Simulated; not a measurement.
# Single-point calculation, with input and output: CuTe (part 1 of 3)

System: CuTe (8 atoms in the cell).
Method: DFT PBEsol+U, scalar-relativistic, plane waves, PAW, Ueff = 5 eV on Cu atom 1 d; Ueff = 5 eV on Cu atom 2 d; Ueff = 5 eV on Cu atom 5 d; Ueff = 5 eV on Cu atom 6 d, spin-polarised.

The structure derives from an entry of the Crystallography Open Database. It belongs to a series of runs on one base structure; here: random orbitals: random, high filling. Figures and captions count atoms from 1; the log counts them from 0 in places.

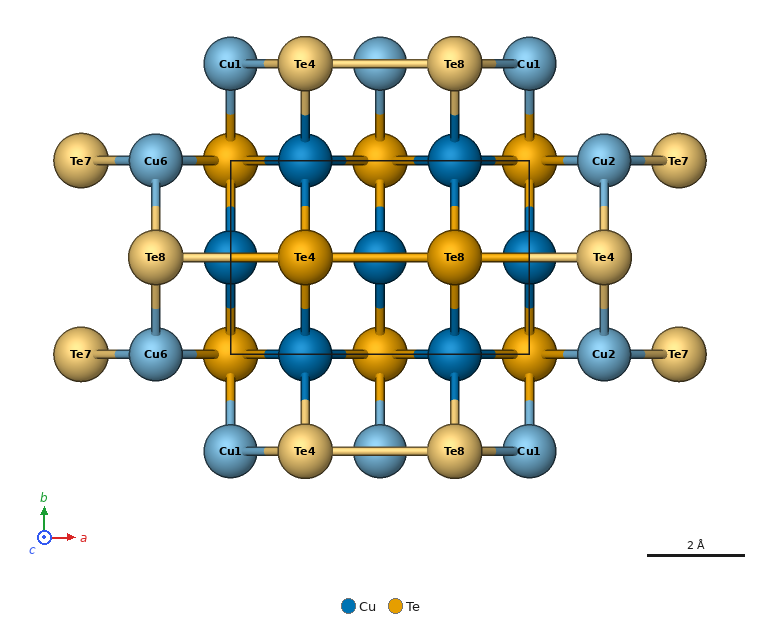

*The structure (ball-and-stick view of the cell of the calculation, along the c axis; neighbours outside the cell are drawn fainter; atoms are numbered from 1 in the order of the input). An atom can appear more than once, as a periodic image.*

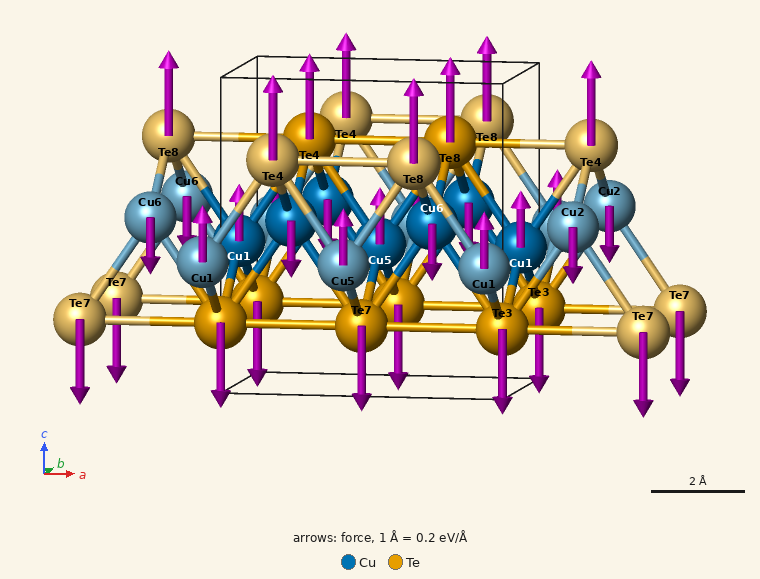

*Forces on the atoms as pink arrows (ball-and-stick view of the cell of the calculation, seen slightly off an axis; neighbours outside the cell are drawn fainter; atoms are numbered from 1 in the order of the input).*

The largest act on all 4 Te atoms (0.37 eV/Å); all 4 Cu atoms (0.25 eV/Å). The geometry is not a stationary point of this energy.

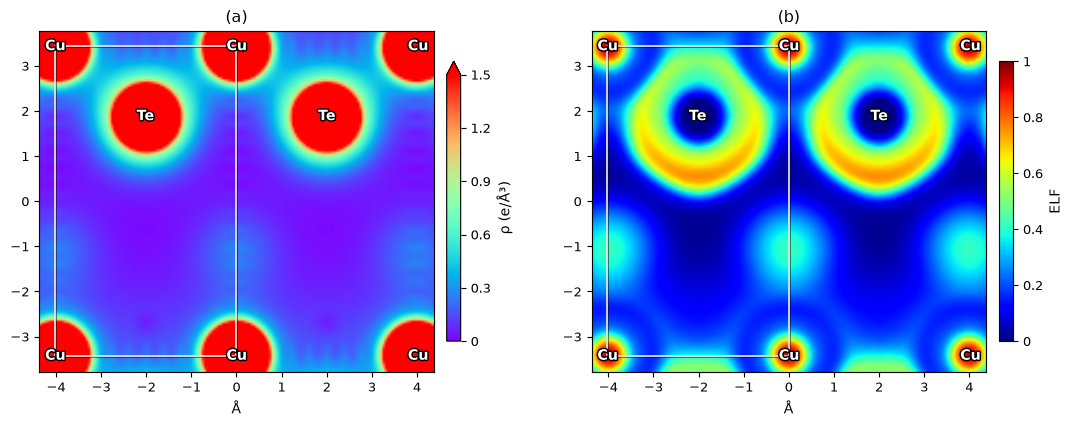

*(a) valence pseudo-density; (b) electron localisation function on the (100) plane of the calculation cell.*

Atoms in the plane: Cu and Te. Cu–Te (2.54 Å): ρ is about 0.45 e/Å³ halfway; the ELF is about 0.50 at the midpoint. Away from the nuclei the density in this plane falls to 0.02 e/Å³ at its lowest. The strong features right at Cu lie inside the PAW spheres (semicore, d or f shells) and say nothing about bonding. In a PAW calculation such maps are meaningful between the atoms, not at the nuclei.

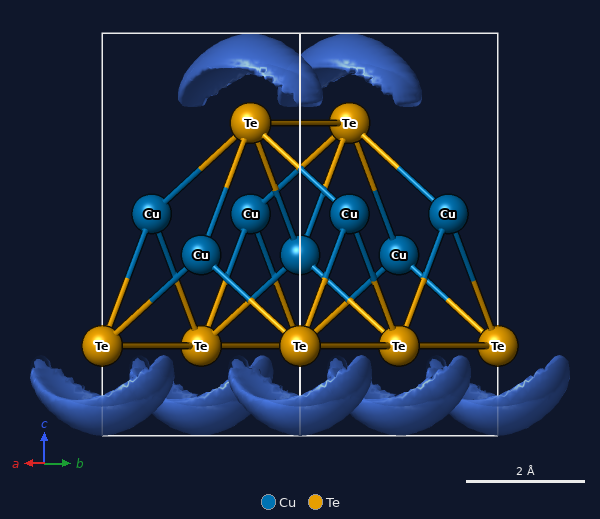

*Isosurface of the electron localisation function at 0.65 (blue), seen along [110]. Core shells and regions of very low density are left out. Sticks mark near contacts. The outline is the calculation cell.*

Profiles from the grid: Cu–Te (2.54 Å): the ELF is about 0.50 at the midpoint. Te–Te (3.10 Å): the ELF is about 0.40 at the midpoint.

The input and output of the run follow.

**Input file**
```yaml
crystal:
  lattice:
    - [6.19999952, 0.0, 0.0]
    - [0.0, 4.01999969, 0.0]
    - [0.0, 0.0, 6.85999947]
  atoms:
    - { symbol: Cu, position: [0.0, 0.5, 0.449], spin: 1.0 }
    - { symbol: Cu, position: [0.25, 0.0, 0.551], spin: 1.0 }
    - { symbol: Te, position: [0.0, 0.0, 0.223] }
    - { symbol: Te, position: [0.25, 0.5, 0.777] }
    - { symbol: Cu, position: [0.5, 0.5, 0.449], spin: -1.0 }
    - { symbol: Cu, position: [0.75, 0.0, 0.551], spin: -1.0 }
    - { symbol: Te, position: [0.5, 0.0, 0.223] }
    - { symbol: Te, position: [0.75, 0.5, 0.777] }
basis:
  ecutwfc: 420
  ecutrho_ratio: 4
kpoints:
  mp_grid: { grid: [3, 5, 3] }
hamiltonian:
  xc: pbesol
  hubbard:
    sites:
      - { site: 0, l: d, u_eff: 5.0, starting_ns: [{ spin: up, occupation_matrix: s0up }, { spin: down, occupation_matrix: s0down }] }
      - { site: 1, l: d, u_eff: 5.0, starting_ns: [{ spin: up, occupation_matrix: s1up }, { spin: down, occupation_matrix: s1down }] }
      - { site: 4, l: d, u_eff: 5.0, starting_ns: [{ spin: up, occupation_matrix: s4up }, { spin: down, occupation_matrix: s4down }] }
      - { site: 5, l: d, u_eff: 5.0, starting_ns: [{ spin: up, occupation_matrix: s5up }, { spin: down, occupation_matrix: s5down }] }
    occupation_matrices:
      s0up:
        matrix:
          - [0.97, 0.0, 0.0, 0.0, 0.0]
          - [0.0, 0.97, 0.0, 0.0, 0.0]
          - [0.0, 0.0, 0.97, 0.0, 0.0]
          - [0.0, 0.0, 0.0, 0.97, 0.0]
          - [0.0, 0.0, 0.0, 0.0, 0.97]
      s0down:
        matrix:
          - [0.95632, 0.07183, -0.06727, -0.03534, -0.04332]
          - [0.07183, 0.59291, 0.35315, 0.18555, 0.22745]
          - [-0.06727, 0.35315, 0.63927, -0.17377, -0.21301]
          - [-0.03534, 0.18555, -0.17377, 0.8787, -0.11192]
          - [-0.04332, 0.22745, -0.21301, -0.11192, 0.83281]
      s1up:
        matrix:
          - [0.97, 0.0, 0.0, 0.0, 0.0]
          - [0.0, 0.97, 0.0, 0.0, 0.0]
          - [0.0, 0.0, 0.97, 0.0, 0.0]
          - [0.0, 0.0, 0.0, 0.97, 0.0]
          - [0.0, 0.0, 0.0, 0.0, 0.97]
      s1down:
        matrix:
          - [0.96655, 0.04077, -0.00172, 0.0379, 0.01263]
          - [0.04077, 0.48753, 0.02039, -0.44849, -0.1495]
          - [-0.00172, 0.02039, 0.96914, 0.01895, 0.00632]
          - [0.0379, -0.44849, 0.01895, 0.55309, -0.13897]
          - [0.01263, -0.1495, 0.00632, -0.13897, 0.92368]
      s4up:
        matrix:
          - [0.5381, 0.23206, 0.36099, -0.0838, -0.18049]
          - [0.23206, 0.84531, -0.19396, 0.04503, 0.09698]
          - [0.36099, -0.19396, 0.66828, 0.07004, 0.15086]
          - [-0.0838, 0.04503, 0.07004, 0.95374, -0.03502]
          - [-0.18049, 0.09698, 0.15086, -0.03502, 0.89457]
      s4down:
        matrix:
          - [0.97, 0.0, 0.0, 0.0, 0.0]
          - [0.0, 0.97, 0.0, 0.0, 0.0]
          - [0.0, 0.0, 0.97, 0.0, 0.0]
          - [0.0, 0.0, 0.0, 0.97, 0.0]
          - [0.0, 0.0, 0.0, 0.0, 0.97]
      s5up:
        matrix:
          - [0.94253, -0.04524, -0.03232, -0.11472, 0.09533]
          - [-0.04524, 0.89548, -0.05323, -0.18895, 0.15702]
          - [-0.03232, -0.05323, 0.93198, -0.13497, 0.11216]
          - [-0.11472, -0.18895, -0.13497, 0.49087, 0.39815]
          - [0.09533, 0.15702, 0.11216, 0.39815, 0.63914]
      s5down:
        matrix:
          - [0.97, 0.0, 0.0, 0.0, 0.0]
          - [0.0, 0.97, 0.0, 0.0, 0.0]
          - [0.0, 0.0, 0.97, 0.0, 0.0]
          - [0.0, 0.0, 0.0, 0.97, 0.0]
          - [0.0, 0.0, 0.0, 0.0, 0.97]
    ns_hold: until_converged
scf:
  occupations: { method: gaussian, width: 0.05 }
  lower_state_search: "off"
  max_iter: 150
output:
  forces: true
  stress: true
  eigenvalues: true
  populations: true
  hubbard:
    sites:
      - { site: 0, l: d }
      - { site: 1, l: d }
      - { site: 4, l: d }
      - { site: 5, l: d }
  write_density: true
  write_potential: true
  elf: true
  volumetric_format: npy
magnetization:
  spin_polarized: true
```

Command:
```bash
dft run input.yaml --threads 4 --pin off --max-ram 6144MiB --backend cpu --events-out ev --progress --plain --runs-dir out
```

**Log**
```
Warning: crystal.symmetry: narrowed to the stabiliser of the occupation matrices — unitary ops 4 → 1, anti-unitary 4 → 0; lowered by the specified shells (site 0, l: d), (site 1, l: d), (site 4, l: d), (site 5, l: d); largest admitted image defect 4.4e-16, smallest excluded 4.2e-1 — at a splitting's scale: the group the occupation matrices' own texture admits
Cu: projections on atomic orbitals take those of the free atom [Ne] 3s2 3p6 3d10 4s1, of charge +0.00 (hamiltonian.pseudopotentials.projection_atoms); the dataset's partial waves leave at most 2.0e-6 of an orbital's norm unspanned inside its sphere
Te: projections on atomic orbitals take those of the free atom [Kr] 4d10 5s2 5p4, of charge +0.00 (hamiltonian.pseudopotentials.projection_atoms); the dataset's partial waves leave at most 7.8e-6 of an orbital's norm unspanned inside its sphere
Engine: dft, aarch64-unknown-linux-gnu
Pseudopotentials: kind: paw
Pseudopotential: Cu, paw, valence charge 19, recommended cutoff 420 eV (normal), Cu.paw
Pseudopotential: Te, paw, valence charge 16, recommended cutoff 420 eV (normal), Te.paw
Functional definition: PBEsol
  exchange = pbesol_x
  correlation = pbesol_c
Crystal: 8 atoms, lattice volume = 170.979 Å³
Basis set: ecut = 420 eV, 3355 PW (Γ), exchange–correlation on 90×54×96 points (8 copies of the dense FFT grid, shifted against one another)
Bands: 87, of which v1, the nominal top of the filled ones, is band 70 counted from 1 (69 counted from 0)
Symmetry: 1 space group operations
k-points: 23 of 45 (time reversal used)
Non-local potential: Cu, projectors of the file, l = 0: 3, l = 1: 2, l = 2: 3, l = 3: 1
Non-local potential: Te, projectors of the file, l = 0: 2, l = 1: 2, l = 2: 2, l = 3: 2
PAW form: soft (Blöchl's): semilocal exchange-correlation on the pseudo side does not see the compensation charge
PAW frozen core: Cu, regenerated for the run's functional, and the local potential with it (the file was generated under x = pbe(κ = 0.804, μ = 0.2195149727645171), c = pbe(β = 0.06672455060314922))
PAW frozen core: Te, regenerated for the run's functional, and the local potential with it (the file was generated under x = pbe(κ = 0.804, μ = 0.2195149727645171), c = pbe(β = 0.06672455060314922))
PAW one-centre angular grid: Cu, 590 points (default); XC on 64 Gauss nodes
PAW one-centre angular grid: Te, 590 points (default); XC on 64 Gauss nodes
Initial density: superposition of atomic densities (chi_scale 0.1, normalization cell)
Starting moments: Σ|m| = 4 μB on 4 of 8 sites
Initial wavefunctions: pseudopotential atomic-orbital guess
Functional: x = pbesol(κ = 0.804, μ = 0.12345679012345678), c = pbesol(β = 0.046)
```

The run behind this (8 atoms in its input) needed 2.4 min on 4 threads of Arm Neoverse V2, with a peak memory of 0.97 GiB. The host was shared, and the program was a development build.
